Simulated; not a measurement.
Single-point calculation of PtSe2

PtSe2 (P-3m1, 6 atoms in the cell), computed with DFT PBEsol, scalar-relativistic, plane waves, PAW, no spin polarisation.

The structure derives from an entry of the Crystallography Open Database. It belongs to a series of runs on one base structure; here: the relaxed cell repeated 2 times. Figures and captions count atoms from 1; the log counts them from 0 in places.

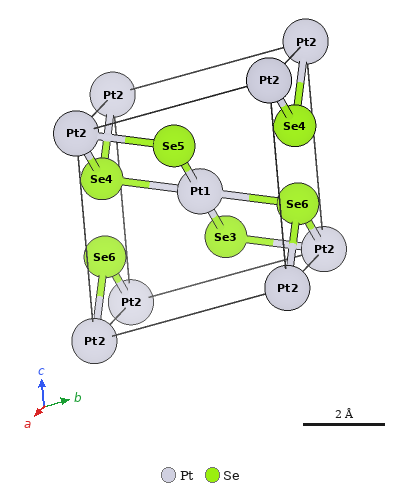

Figure 1. The structure as given in the input (ball-and-stick view of the cell of the calculation, seen slightly off an axis; atoms are numbered from 1 in the order of the input).

**Results in brief**

- outcome: converged
- space group (tolerance 0.01 Å): P-3m1 (164)
- electrons treated: 100
- free energy: −46466.9469 eV
- Fermi energy: 13.463 eV
- gap on the k-point mesh: none (metallic)
- pressure: −0.01 GPa
- largest force (length of the vector): 0.001 eV/Å
- hardware: 2 threads of Arm Neoverse V1, 24 GiB of memory available, shared host
- wall time: 2.4 min (CPU time 4.7 min)
- peak memory: 2.9 GiB

Spin–orbit coupling is left out, which matters for Pt.

**Input**
```yaml
crystal:
  lattice:
    - [3.760724906, 0.0, 0.0]
    - [1.880362453, -3.2568833053, -4.8633103071]
    - [1.880362453, 3.2568833053, -4.8633103071]
  atoms:
    - { symbol: Pt, position: [0.5, 0.5, 0.5] }
    - { symbol: Pt, position: [0.0, 0.0, 0.0] }
    - { symbol: Se, position: [0.1303377306, 0.536328936, 0.2029956027] }
    - { symbol: Se, position: [0.6303377306, 0.036328936, 0.7029956027] }
    - { symbol: Se, position: [0.8696622694, 0.463671064, 0.7970043973] }
    - { symbol: Se, position: [0.3696622694, 0.963671064, 0.2970043973] }
basis:
  ecutwfc: 420
kpoints:
  mp_grid: { grid: [14, 14, 14] }
hamiltonian:
  xc: pbesol
scf:
  occupations: { method: gaussian, width: 0.15 }
output:
  forces: true
  stress: true
  eigenvalues: true
```

Launch command:
```bash
dft run input.yaml --threads 2 --pin off --max-ram 5120MiB --backend cpu --events-out ev --progress --plain --runs-dir out
```

**What the program printed**
```
Engine: dft, aarch64-unknown-linux-gnu
Pseudopotentials: kind: paw
Pseudopotential: Pt, paw, valence charge 18, recommended cutoff 420 eV (normal), Pt.paw
Pseudopotential: Se, paw, valence charge 16, recommended cutoff 420 eV (normal), Se.paw
Functional definition: PBEsol
  exchange = pbesol_x
  correlation = pbesol_c
Crystal: 6 atoms, lattice volume = 119.134 Å³
Basis set: ecut = 420 eV, 2337 PW (Γ), exchange–correlation on 54×90×90 points (8 copies of the dense FFT grid, shifted against one another)
Bands: 60, of which v1, the nominal top of the filled ones, is band 50 counted from 1 (49 counted from 0)
Symmetry: 8 space group operations
Space group: P-3m1 (ITA 164), of the structure as read, at distance tolerance 4.9e-5 Å
k-points: 744 of 2744
Non-local potential: Pt, projectors of the file, l = 0: 3, l = 1: 2, l = 2: 2, l = 3: 1
Non-local potential: Se, projectors of the file, l = 0: 2, l = 1: 2, l = 2: 3, l = 3: 1
PAW form: soft (Blöchl's): semilocal exchange-correlation on the pseudo side does not see the compensation charge
PAW frozen core: Pt, regenerated for the run's functional, and the local potential with it (the file was generated under x = pbe(κ = 0.804, μ = 0.2195149727645171), c = pbe(β = 0.06672455060314922))
PAW frozen core: Se, regenerated for the run's functional, and the local potential with it (the file was generated under x = pbe(κ = 0.804, μ = 0.2195149727645171), c = pbe(β = 0.06672455060314922))
PAW one-centre angular grid: Pt, 590 points (default); XC on 64 Gauss nodes
PAW one-centre angular grid: Se, 590 points (default); XC on 64 Gauss nodes
Initial density: superposition of atomic densities (neutral atoms: chi_scale 0, normalization atom), corrected by the library's trained network
Initial wavefunctions: pseudopotential atomic-orbital guess
Functional: x = pbesol(κ = 0.804, μ = 0.12345679012345678), c = pbesol(β = 0.046)
SCF iter   1: F=—  HF=-46466.949017 eV  |F-HF|=—  |Δ(HF+E_count)|=         —  Δρ=3.56e-3  dr2=1.55e-2  ethr=1.77e-3  ⟨swp⟩=5.4  Hψ=149777  notcnv=0  defer=76
preconditioner: auto → LDOS  [metal: Δε(μ)=0.006 eV  Ē_g=10.059 eV  σ=0.150 eV  W_gap=0.02  n_scr=46 (ndim 8)  ℏωp=22.6 eV  f_vac=0.025  D(μ)=1.45/eV (n_scr^D=6)  β→1.0]
SCF iter   2: F=—  HF=-46466.950683 eV  |F-HF|=—  |Δ(HF+E_count)|=   1.67e-3  Δρ=2.57e-3  dr2=8.87e-3  ethr=1.55e-5  ⟨swp⟩=2.0  Hψ=87127  notcnv=0  defer=116
SCF iter   3: F=—  HF=-46466.946874 eV  |F-HF|=—  |Δ(HF+E_count)|=   3.81e-3  Δρ=3.12e-4  dr2=1.25e-4  ethr=8.87e-6  ⟨swp⟩=2.0  Hψ=77583  notcnv=0  defer=116
SCF iter   4: F=—  HF=-46466.946883 eV  |F-HF|=—  |Δ(HF+E_count)|=   8.47e-6  Δρ=1.02e-4  dr2=2.88e-5  ethr=1.25e-7  ⟨swp⟩=3.0  Hψ=77499  notcnv=0  defer=116
SCF iter   5: F=—  HF=-46466.946876 eV  |F-HF|=—  |Δ(HF+E_count)|=   6.47e-6  Δρ=1.93e-5  dr2=2.32e-7  ethr=2.88e-8  ⟨swp⟩=2.0  Hψ=55413  notcnv=0  defer=116
SCF iter   6: F=-46466.946876 eV  HF=-46466.946876 eV  |F-HF|=2.23e-9  |Δ(HF+E_count)|=   2.66e-7  Δρ=3.83e-6  dr2=1.48e-8  ethr=1.00e-10  ⟨swp⟩=8.3  Hψ=194672  notcnv=0
SCF 1 converged in 6 iterations: F = -46466.946876 eV  dr2 = 1.48e-8
  greatest PAW one-centre occupation: 1.000 electrons in one spin orbital (limit 2), on the Pt atom at site 1 (counted from 0), in its partial waves of l = 0
```

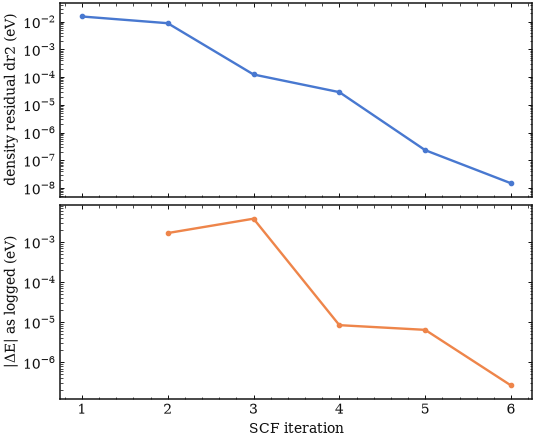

Figure 2. Convergence of the self-consistent field: density residual dr2 and size of the energy change against the SCF iteration. The residual falls at every step.

```
SCF converged after 6 iterations
Free energy (F): -46466.946876 eV
Harris-Foulkes:  -46466.946876 eV  (|F-HF|=2.23e-9)
Internal energy: -46466.930194 eV  (E = F + TS)
E sigma→0 (E₀):  -46466.938535 eV
Entropy (-TS):   -0.016682 eV (-2.780 meV/atom)
Fermi energy:    13.462603 eV
--- Per-component energies (eV) ---
  E_band       = -1895.386822
  E_kinetic    = 1749.207826
  E_local      = -13096.757571  (includes V_loc(G=0)·N_el)
  E_nonlocal   = -1960.989525
  E_hartree    = 6064.646990
  E_xc         = -934.642812
  E_vxc        = -998.166012  (∫ρ·V_xc dr)
  E_paw        = -26107.564863  (= ΣΔE_a)
  E_vpaw       = 282.024631  (= ΣTr[D̂ρ^β])
  E_aug_tail   = -0.002062  (compensation charges beyond the density's cutoff)
  E_ewald      = -12185.435941
  E_core_change = 4.607764  (= ΣΔE_core)
  E_smearing   = -0.016682  (= −TS)
  E_closure    = 0.000000  (closes the sum)
  Σ components = -46466.946876   (vs F -46466.946876, Δ=0.00e0)
--- Forces (eV/Å), atoms counted from 1 ---
  atom   1  Pt    -0.00000000    -0.00000000     0.00000000
  atom   2  Pt     0.00000000    -0.00000000     0.00000000
  atom   3  Se     0.00000000    -0.00043440    -0.00066636
  atom   4  Se     0.00000000    -0.00043440    -0.00066636
  atom   5  Se    -0.00000000     0.00043440     0.00066636
  atom   6  Se    -0.00000000     0.00043440     0.00066636
  max |Σ_I F_I| component: 2.17e-19 eV/Å
--- Stress (GPa, compression-positive) ---
       -0.004922       0.000000       0.000000
        0.000000      -0.012286      -0.009232
        0.000000      -0.009232      -0.012898
  P = ⅓ Tr σ = -0.0100 GPa (-0.100 kbar)
--- Band table (eV; the first three rows and the last of 744) ---
  k-point 0: bands = ["-85.9520", "-85.9518", "-40.1734", "-40.1670", "-40.1647", "-40.1645", "-40.0664", "-40.0659", "-35.0999", "-35.0999", "-35.0995", "-35.0993", "-35.0981", "-35.0973", "-35.0973", "-35.0973", "-35.0907", "-35.0907", "-35.0889", "-35.0889", "-35.0886", "-35.0864", "-35.0854", "-35.0854", "-35.0837", "-35.0833", "-35.0830", "-35.0829", "-2.2436", "-0.4874", "0.0309", "0.8309", "5.8368", "6.2948", "7.1302", "7.1304", "7.4242", "7.5443", "8.7717", "9.6169", "9.6169", "10.0692", "10.0808", "10.3561", "10.7755", "10.9993", "12.3187", "12.4478", "12.4479", "14.2024", "14.2064", "14.6700", "14.6701", "14.9492", "16.7455", "17.5316", "18.2468", "18.3119", "20.6937", "20.6937"]
  k-point 1: bands = ["-85.9520", "-85.9518", "-40.1733", "-40.1670", "-40.1649", "-40.1646", "-40.0664", "-40.0659", "-35.0999", "-35.0998", "-35.0995", "-35.0993", "-35.0982", "-35.0973", "-35.0973", "-35.0973", "-35.0907", "-35.0906", "-35.0889", "-35.0889", "-35.0886", "-35.0865", "-35.0854", "-35.0854", "-35.0837", "-35.0833", "-35.0831", "-35.0829", "-2.2235", "-0.4755", "-0.0141", "0.8066", "5.9004", "6.3332", "7.1422", "7.1435", "7.4115", "7.5537", "8.8014", "9.6006", "9.6031", "9.9893", "10.0773", "10.3540", "10.8507", "10.9691", "12.2544", "12.3890", "12.3989", "14.0265", "14.2421", "14.7093", "14.7508", "14.9843", "16.8739", "17.6604", "18.0925", "18.5103", "20.6632", "20.6941"]
  k-point 2: bands = ["-85.9520", "-85.9518", "-40.1730", "-40.1669", "-40.1652", "-40.1647", "-40.0664", "-40.0660", "-35.0999", "-35.0997", "-35.0994", "-35.0992", "-35.0982", "-35.0974", "-35.0974", "-35.0973", "-35.0906", "-35.0905", "-35.0888", "-35.0888", "-35.0886", "-35.0866", "-35.0856", "-35.0855", "-35.0837", "-35.0832", "-35.0831", "-35.0829", "-2.1634", "-0.4402", "-0.1416", "0.7370", "6.0805", "6.4385", "7.1822", "7.1835", "7.3810", "7.5799", "8.8783", "9.5499", "9.5617", "9.7924", "10.1056", "10.3468", "10.8820", "11.0012", "12.0804", "12.2426", "12.2609", "13.6297", "14.3592", "14.7646", "14.9564", "15.0787", "17.2097", "17.9721", "18.0034", "18.7580", "20.5881", "20.6951"]
  k-point 743: bands = ["-85.9518", "-85.9518", "-40.1728", "-40.1728", "-40.1677", "-40.1677", "-40.0659", "-40.0659", "-35.0998", "-35.0994", "-35.0990", "-35.0990", "-35.0980", "-35.0978", "-35.0975", "-35.0974", "-35.0905", "-35.0897", "-35.0891", "-35.0887", "-35.0880", "-35.0872", "-35.0867", "-35.0859", "-35.0833", "-35.0831", "-35.0830", "-35.0829", "-0.5821", "-0.3547", "-0.1828", "0.0306", "6.2340", "6.2578", "7.3768", "7.4357", "7.9427", "8.0648", "8.5836", "9.2090", "9.2782", "9.3863", "10.0210", "10.1354", "10.1741", "10.2645", "10.4751", "10.9232", "11.7014", "12.0237", "13.8388", "14.2683", "14.9927", "15.6955", "18.1005", "18.1662", "19.1435", "19.1745", "20.9769", "21.9672"]
```

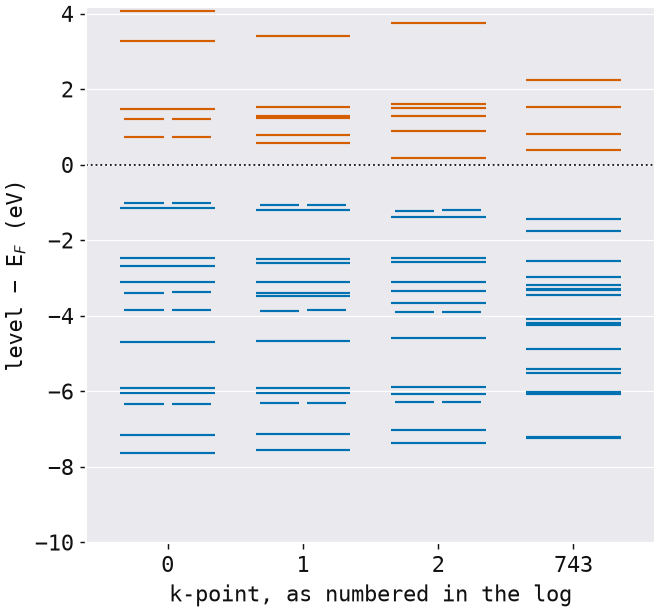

Figure 3. Kohn–Sham levels near the Fermi level (dotted) at the few k-points that the log prints; levels within 0.02 eV of each other stand side by side. The system is metallic on the full mesh.
